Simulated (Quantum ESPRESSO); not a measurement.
**Core-hole calculation of the S K edge in BeS (F-43m)**

What does one-electron theory with a core hole give for the S K edge of BeS (F-43m)?

Calculated with Quantum ESPRESSO 7.5; X-ray absorption near-edge structure, plane-wave PAW PBEsol, one-electron final states by a Lanczos continued fraction.

The database entry behind the starting cell differs from later determinations by our own check (0.1 to 0.3 % short, probably kX units), so it need not match the best structure at ambient conditions.

**1. The structure**

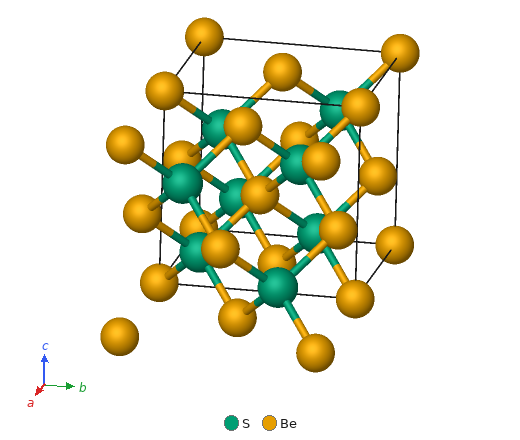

The cell as given, slightly off an axis (sulfur teal, beryllium orange). 2×1×1 cells are drawn. This picture shows the conventional cell, with its axes. Bonds to atoms that aren't drawn are left out. Some periodic images of atoms are drawn too.

**2. The field without a hole**

A plain self-consistent run shows whether there is a gap, which decides the set-up of the core-hole run.

The PAW data sets are made with ld1.x, with reconstruction data.

scf.in reads:

```
&control
   calculation='scf', prefix='x', pseudo_dir='../pp', outdir='tmp', tprnfor=.true.
/
&system
   ibrav=0, nat=2, ntyp=2, nbnd=8
   ecutwfc=44, ecutrho=250
   occupations='smearing', smearing='mv', degauss=0.015
/
&electrons
   conv_thr=2.0e-08, electron_maxstep=120
   mixing_beta=0.5
/
ATOMIC_SPECIES
S3 1.0 S.pbesol-nl-kjpaw.UPF
Be 1.0 Be.pbesol-n-kjpaw.UPF
CELL_PARAMETERS angstrom
  0.00000000 2.42500000 2.42500000
  2.42500000 0.00000000 2.42500000
  2.42500000 2.42500000 0.00000000
ATOMIC_POSITIONS crystal
S3   0.75000000 0.75000000 0.75000000
Be   0.00000000 0.00000000 0.00000000
K_POINTS automatic
9 9 9 0 0 0
```

Command:

```console
$ OMP_NUM_THREADS=1 mpirun --oversubscribe --bind-to none -np 4 pw.x -nk 4 -in scf.in > scf.out
```

Output:

```text
     [... banner and references ...]
using ibrav=0 with symmetry is DISCOURAGED, use correct ibrav instead

     G-vector sticks info
     --------------------

     Using Slab Decomposition

     bravais-lattice index     =            0
     lattice parameter (alat)  =       6.4808  a.u.
     unit-cell volume          =     192.4695 (a.u.)^3
     number of atoms/cell      =            2
     number of atomic types    =            2
     number of electrons       =         8.00
     number of Kohn-Sham states=            8
     kinetic-energy cutoff     =      44.0000  Ry
     charge density cutoff     =     250.0000  Ry
     scf convergence threshold =      2.0E-08
     mixing beta               =       0.5000
     number of iterations used =            8  plain     mixing
     Exchange-correlation= SLA  PW   PSX  PSC
                           (   1   4  10   8   0   0   0)

     celldm(1)=   6.480755  celldm(2)=   0.000000  celldm(3)=   0.000000
     celldm(4)=   0.000000  celldm(5)=   0.000000  celldm(6)=   0.000000

     crystal axes: (cart. coord. in units of alat)
               a(1) = (   0.000000   0.707107   0.707107 )
               a(2) = (   0.707107   0.000000   0.707107 )
               a(3) = (   0.707107   0.707107   0.000000 )

     reciprocal axes: (cart. coord. in units 2 pi/alat)
               b(1) = ( -0.707107  0.707107  0.707107 )
               b(2) = (  0.707107 -0.707107  0.707107 )
               b(3) = (  0.707107  0.707107 -0.707107 )

     ../pp/S.pbesol-nl-kjpaw.UPF
     Pseudo is Projector augmented-wave + core cor, Zval =  6.0
     Shape of augmentation charge: PSQ
     Using radial grid of 1151 points,  4 beta functions with:
                l(1) =   0
                l(2) =   0
                l(3) =   1
                l(4) =   1
     Q(r) pseudized with 0 coefficients

     PseudoPot. #2 for Be:     Pseudo is Projector augmented-wave + core cor, Zval =  2.0

     atomic species   valence    mass     pseudopotential
     S3                6.00     1.00000     S ( 1.00)
     Be                2.00     1.00000     Be( 1.00)

     24 Sym. Ops. (no inversion) found

   Cartesian axes

     site n.     atom                  positions (alat units)
         1        S3     tau(   1) = (   1.0606602   1.0606602   1.0606602  )
         2        Be     tau(   2) = (   0.0000000   0.0000000   0.0000000  )

     number of k points=    35  Marzari-Vanderbilt smearing, width (Ry)=  0.0150
                       cart. coord. in units 2pi/alat
        k(    1) = (   0.0000000   0.0000000   0.0000000), wk =   0.0027435
        k(    2) = (   0.0785674   0.0785674  -0.0785674), wk =   0.0219479
        k(    3) = (   0.1571348   0.1571348  -0.1571348), wk =   0.0219479
        k(    4) = (   0.2357023   0.2357023  -0.2357023), wk =   0.0219479
        k(    5) = (   0.3142697   0.3142697  -0.3142697), wk =   0.0219479
[...]
k(   33) = (  -0.0785674  -0.5499719   0.7071068), wk =   0.0658436
        k(   34) = (  -0.0000000  -0.4714045   0.6285394), wk =   0.0658436
        k(   35) = (  -0.0785674  -0.3928371   0.7071068), wk =   0.0658436

     Dense  grid:    12891 G-vectors     FFT dimensions: (  36,  36,  36)

     Smooth grid:     7631 G-vectors     FFT dimensions: (  27,  27,  27)

     Initial potential from superposition of free atoms

     starting charge       7.9998, renormalised to       8.0000
     Starting wfcs are    8 randomized atomic wfcs
     Checking if some PAW data can be deallocated...

     per-process dynamical memory:    16.7 Mb

     Self-consistent Calculation

     iteration #  1     ecut=    44.00 Ry     beta= 0.50
     Davidson diagonalization with overlap
     ethr =  1.00E-02,  avg # of iterations =  4.7

     Threshold (ethr) on eigenvalues was too large:
     Diagonalizing with lowered threshold

     Davidson diagonalization with overlap
[...]
estimated scf accuracy    <       0.00627133 Ry

     iteration #  3     ecut=    44.00 Ry     beta= 0.50
     Davidson diagonalization with overlap
     ethr =  7.84E-05,  avg # of iterations =  4.6

     total energy              =     -71.78318063 Ry
     estimated scf accuracy    <       0.00015281 Ry

     iteration #  4     ecut=    44.00 Ry     beta= 0.50
     Davidson diagonalization with overlap
     ethr =  1.91E-06,  avg # of iterations =  9.6

     total energy              =     -71.78328609 Ry
     estimated scf accuracy    <       0.00003023 Ry

     iteration #  5     ecut=    44.00 Ry     beta= 0.50
     Davidson diagonalization with overlap
     ethr =  3.78E-07,  avg # of iterations =  2.0

     total energy              =     -71.78328798 Ry
     estimated scf accuracy    <       0.00000921 Ry

     iteration #  6     ecut=    44.00 Ry     beta= 0.50
     Davidson diagonalization with overlap
     ethr =  1.15E-07,  avg # of iterations =  1.2

     total energy              =     -71.78328889 Ry
     estimated scf accuracy    <       0.00000013 Ry

     iteration #  7     ecut=    44.00 Ry     beta= 0.50
     Davidson diagonalization with overlap
     ethr =  1.57E-09,  avg # of iterations =  5.1

     total energy              =     -71.78328939 Ry
     estimated scf accuracy    <       0.00000016 Ry

     iteration #  8     ecut=    44.00 Ry     beta= 0.50
     Davidson diagonalization with overlap
     ethr =  1.57E-09,  avg # of iterations =  1.3

     End of self-consistent calculation

          k = 0.0000 0.0000 0.0000 (   941 PWs)   bands (ev):

    -8.4187   5.2995   5.2995   5.2995  10.8991  10.8991  10.8991  10.9956

          k = 0.0786 0.0786-0.0786 (   938 PWs)   bands (ev):

    -8.2768   4.2935   5.1360   5.1360  10.7924  11.1901  11.1902  12.1144

          k = 0.1571 0.1571-0.1571 (   941 PWs)   bands (ev):

    -7.8768   2.4166   4.7857   4.7857  10.7487  11.7097  11.7097  13.9893

          k = 0.2357 0.2357-0.2357 (   938 PWs)   bands (ev):

    -7.3201   0.6785   4.4616   4.4616  10.7021  11.8750  11.8750  15.5294

          k = 0.3143 0.3143-0.3143 (   951 PWs)   bands (ev):

    -6.8582  -0.4116   4.2791   4.2791  10.6679  11.7866  11.7866  16.2179

          k = 0.1571 0.0000-0.0000 (   937 PWs)   bands (ev):

[...]
k =-0.2357-0.3928 0.3928 (   946 PWs)   bands (ev):

[...]
k =-0.1571-0.3143 0.3143 (   943 PWs)   bands (ev):

[...]
k =-0.0786-0.2357 0.2357 (   945 PWs)   bands (ev):

[...]
k =-0.0000-0.1571 0.1571 (   933 PWs)   bands (ev):

[...]
k =-0.1571-0.4714 0.4714 (   952 PWs)   bands (ev):

[...]
k = 0.3143 0.1571-0.0000 (   950 PWs)   bands (ev):

[...]
k = 0.3928 0.2357-0.0786 (   943 PWs)   bands (ev):

[...]
k = 0.4714 0.1571-0.0000 (   949 PWs)   bands (ev):

[...]
k = 0.0000-0.3143 0.4714 (   951 PWs)   bands (ev):

[...]
k =-0.0786-0.5500 0.7071 (   956 PWs)   bands (ev):

    -6.2993   0.5092   2.2671   2.4086   9.3343  11.0035  15.8304  17.2526

          k =-0.0000-0.4714 0.6285 (   948 PWs)   bands (ev):

    -6.2113   0.7009   1.3963   2.5378  10.0847  12.3049  15.1920  15.7746

          k =-0.0786-0.3928 0.7071 (   947 PWs)   bands (ev):

    -6.2342   0.8181   1.4704   2.2233  11.4198  12.7400  13.5679  15.1571

     the Fermi energy is     6.4732 ev

!    total energy              =     -71.78328940 Ry
     total all-electron energy =      -826.657258 Ry
     estimated scf accuracy    <       0.00000001 Ry
     smearing contrib. (-TS)   =       0.00000000 Ry
     internal energy E=F+TS    =     -71.78328940 Ry

     The total energy is F=E-TS. E is the sum of the following terms:
     one-electron contribution =       3.35918976 Ry
     hartree contribution      =       2.57185838 Ry
     xc contribution           =      -6.70749408 Ry
     ewald contribution        =     -22.10989088 Ry
     one-center paw contrib.   =     -48.89695258 Ry

     convergence has been achieved in   8 iterations

     Forces acting on atoms (cartesian axes, Ry/au):

     atom    1 type  1   force =    -0.00000000    0.00000000    0.00000000
     atom    2 type  2   force =     0.00000000   -0.00000000   -0.00000000

     Total force =     0.000000     Total SCF correction =     0.000000

     XML data file, charge density, pseudopotentials, collected wavefunctions

=------------------------------------------------------------------------------=
   JOB DONE.
=------------------------------------------------------------------------------=
```

Run time: 2.7 s. Hardware: 4 MPI ranks of Intel Xeon 6975P-C (Granite Rapids), shared host; peak memory 0.06 GiB.

Absorbing atoms carry a label of their own (element plus a letter or digit), as the spectrum program needs them as separate species.

The mesh shows a gap of 3.03 eV, so the hole is first treated in a charged cell, without the excited electron.

**3. Spectrum without a core hole, S atom 1**

This cheap baseline ignores the attraction of the hole: it shows the absorber's empty states as they are in the ground state.

The absorber has 4 Be at 2.10 Å (tetrahedral, site symmetry -43m).

xspectra.in reads:

```
&input_xspectra
   calculation='xanes_dipole', edge='K'
   prefix='x', outdir='tmp', xiabs=1, xe0=6.815
   xonly_plot=.false., x_save_file='xanes.sav'
   xniter=3000, xcheck_conv=20, xerror=0.005
   xcoordcrys=.false., xepsilon(1)=1, xepsilon(2)=0, xepsilon(3)=0
/
&plot
   xnepoint=413, xemin=-10, xemax=45, terminator=.true., cut_occ_states=.true.
   xgamma=0.4
/
&pseudos
   filecore='../S.wfc'
/
&cut_occ
   cut_desmooth=0.1, cut_stepl=0.05, cut_stepu=0.05, cut_ierror=1e-5
/
8 8 8 0 0 0
```

Command:

```console
$ OMP_NUM_THREADS=1 mpirun --oversubscribe --bind-to none -np 4 xspectra.x -nk 4 -in xspectra.in > xspectra.out
```

Output:

```text
     [... banner and references ...]
Reading input_file

     calculation: xanes_dipole

     xepsilon  [cartesian coordinates]:   1.000000   0.000000   0.000000

     xonly_plot: FALSE
        => complete calculation: Lanczos + spectrum plot

     filecore (core-wavefunction file): ../S.wfc

     main plot parameters:
        cut_occ_states: TRUE
        gamma_mode:  constant
        -> using xgamma [eV]:  0.40
        xemin [eV]: -10.00
        xemax [eV]:  45.00
        xnepoint:  413
        xe0 [eV]:   6.815000 (energy zero read in input file)

[...]
Results of STEP 1 successfully written in x_save_file
     x_save_file name:
     ->  xanes.sav
     x_save_file version:  2

     ... End STEP 1 ...

     ... Begin STEP 2 ...

     The spectrum is calculated using the following parameters:
        xe0 [eV]:    6.8150
        the occupied states are elimintate from the spectrum
        xemin [eV]: -10.00
        xemax [eV]:  45.00
        xnepoint:  413
        constant broadening parameter [eV]:    0.400
        Core level energy [eV]:  -2472.
         (from electron binding energy of neutral atoms in X-ray data booklet)

     Cross-section successfully written in xanes.dat

     ... End STEP 2 ...

                                END JOB XSpectra
```

The job ended after 9.1 s (4 MPI ranks; peak memory 0.08 GiB; 34 s of CPU time).

The S K spectrum, S atom 1, no core hole (energy from the lowest empty level; intensity scaled to a mean of 1 over the first 20 eV; the points at xe0, where the cut of filled states can leave a spike, are interpolated):

```tsv
E (eV)	intensity
-2.0	0.03
-0.5	0.06
1.0	0.17
2.5	0.58
4.0	1.19
5.5	1.58
7.0	1.01
8.5	1.32
10.0	1.09
11.5	1.06
13.0	1.15
14.5	1.36
16.0	0.99
17.5	0.91
19.0	0.76
20.5	0.89
22.0	0.48
23.5	0.61
25.0	0.53
26.5	0.91
28.0	0.58
29.5	0.58
31.0	0.83
```

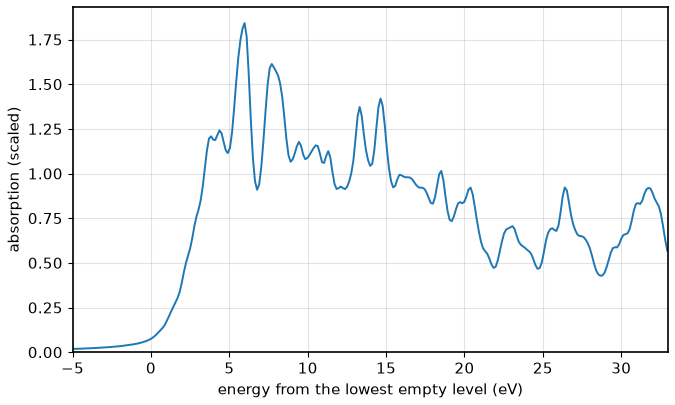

The S K edge, S atom 1, no core hole: main maxima at 6.0, 7.7 and 14.6 eV.

Main maxima below 24 eV (height): 4.4 eV (1.24), 6.0 eV (1.84), 7.7 eV (1.61), 9.4 eV (1.18), 13.3 eV (1.37) and 14.6 eV (1.42). A K edge sees empty p states on the absorber.

**4. Another broadening**

The final state's lifetime shortens with energy, so measured features broaden above the edge; the saved Lanczos coefficients are redrawn with a width that grows.

xspectra_plot.in reads:

```
&input_xspectra
   calculation='xanes_dipole', edge='K'
   prefix='x', outdir='tmp', xiabs=1, xe0=6.815
   xonly_plot=.true., x_save_file='xanes.sav'
   xniter=3000, xcheck_conv=20, xerror=0.005
   xcoordcrys=.false., xepsilon(1)=1, xepsilon(2)=0, xepsilon(3)=0
/
&plot
   xnepoint=413, xemin=-10, xemax=45, terminator=.true., cut_occ_states=.true.
   gamma_mode='variable', gamma_energy(1)=4, gamma_energy(2)=25, gamma_value(1)=0.3, gamma_value(2)=2.5
/
&pseudos
   filecore='../S.wfc'
/
&cut_occ
   cut_desmooth=0.1, cut_stepl=0.05, cut_stepu=0.05, cut_ierror=1e-5
/
8 8 8 0 0 0
```

Command:

```console
$ OMP_NUM_THREADS=1 xspectra.x -in xspectra_plot.in > xspectra_plot.out
```

Output:

```text
     [... banner and references ...]
Reading input_file
     -------------------------------------------------------------------------

     calculation: xanes_dipole

     xonly_plot: TRUE
        => only the spectrum plot

     main plot parameters:
        cut_occ_states: TRUE
        gamma_mode:  variable
        -> first, constant up to point ( 4.00, 0.30) [eV]
        -> then, linear up to point (25.00, 2.50) [eV]
        -> finally, constant up to xemax
        xemin [eV]: -10.00
        xemax [eV]:  45.00
        xnepoint:  413
[...]
xemin [eV]: -10.00
        xemax [eV]:  45.00
        xnepoint:  413
        energy-dependent broadening parameter:
         -> first, constant up to point ( 4.00, 0.30) [eV]
         -> then, linear up to point (25.00, 2.50) [eV]
         -> finally, constant up to xemax
        Core level energy [eV]:  -2472.
         (from electron binding energy of neutral atoms in X-ray data booklet)

     Cross-section successfully written in xanes.dat

     -------------------------------------------------------------------------
                                END JOB XSpectra
     -------------------------------------------------------------------------
[key lines of the parts left out:]
Fermi level [eV]:   5.2995
```

Run time: 4.3 s. Hardware: 1 MPI rank; peak memory 0.06 GiB.

With a Lorentzian half width 0.3 eV up to 4 eV, rising linearly to 2.5 eV at 25 eV (counted from xe0, 1.5 eV below the zero used here), the maxima are 4.4 eV (1.25), 5.8 eV (1.61), 7.8 eV (1.41) and 13.7 eV (1.11).

**5. Supercell without a hole, the energy reference**

The photon energy needs a difference of total energies, so the cell and mesh of the coming hole run are first run without a hole.

scf.in reads:

```
&control
   calculation='scf', prefix='x', pseudo_dir='../pp', outdir='tmp', tprnfor=.true.
/
&system
   ibrav=0, nat=12, ntyp=2, nbnd=28
   ecutwfc=44, ecutrho=250
   occupations='fixed'
/
&electrons
   conv_thr=1.2e-07, electron_maxstep=120
   mixing_beta=0.5
/
ATOMIC_SPECIES
S 1.0 S.pbesol-nl-kjpaw.UPF
Be 1.0 Be.pbesol-n-kjpaw.UPF
CELL_PARAMETERS angstrom
  2.42500000 4.85000000 2.42500000
  2.42500000 -4.85000000 2.42500000
  2.42500000 -2.42500000 -4.85000000
ATOMIC_POSITIONS crystal
S    0.12500000 0.37500000 0.00000000
S    0.79166667 0.37500000 0.33333333
S    0.62500000 0.87500000 0.00000000
S    0.45833333 0.37500000 0.66666667
S    0.29166667 0.87500000 0.33333333
S    0.95833333 0.87500000 0.66666667
Be   0.00000000 0.00000000 0.00000000
Be   0.66666667 0.00000000 0.33333333
Be   0.50000000 0.50000000 0.00000000
Be   0.33333333 0.00000000 0.66666667
Be   0.16666667 0.50000000 0.33333333
Be   0.83333333 0.50000000 0.66666667
K_POINTS automatic
4 3 4 0 0 0
```

Command:

```console
$ OMP_NUM_THREADS=1 mpirun --oversubscribe --bind-to none -np 4 pw.x -nk 4 -in scf.in > scf.out
```

Output:

```text
     [... banner and references ...]
[banner, memory and clock lines left out]
Found identity + ( -0.3333  0.0000  0.3333) symmetry
     This is a supercell, fractional translations are disabled
     using ibrav=0 with symmetry is DISCOURAGED, use correct ibrav instead

     G-vector sticks info

     bravais-lattice index     =            0
     lattice parameter (alat)  =      11.2250  a.u.
     unit-cell volume          =    1154.8168 (a.u.)^3
     number of atoms/cell      =           12
[...]
atom    2 type  1   force =     0.00001532   -0.00001076   -0.00004632
     atom    3 type  1   force =    -0.00003756    0.00002350   -0.00003756
[...]
atom   11 type  2   force =     0.00002752   -0.00002525    0.00002242
     atom   12 type  2   force =     0.00002242   -0.00002525    0.00002752

     Total force =     0.000171     Total SCF correction =     0.000159
     SCF correction compared to forces is large: reduce conv_thr to get better values

     XML data file, charge density, pseudopotentials, collected wavefunctions
[key lines of the parts left out:]
!    total energy              =    -430.69967552 Ry
convergence has been achieved in   7 iterations
```

Elapsed: 13 s, on 4 MPI ranks; peak memory 0.13 GiB.

Reference energy: -67483.469 eV with the cores included.

[end of part 1 of 3]

[Banner, clock and machine lines of the logs are left out without a mark of their own.]

[Logs are printed without paths, hosts, clocks, repeated set-up lines and the standing remarks that a program may print on its own settings, such as how far it seeks lower states.]

[Hosts, paths, dates, database ids (printed as entryN), source tags and the programs' standing remarks are cut or masked in the printed files.]

[Lists of maxima count a maximum above −3 eV only where it reaches 4 % of the highest in the window and stands out from its surroundings by 2 % of it (1.5 % where it reaches 55 %); shoulders and weaker maxima are passed over, and of the rest the first, up to two pre-edge ones and the few strongest are named.]
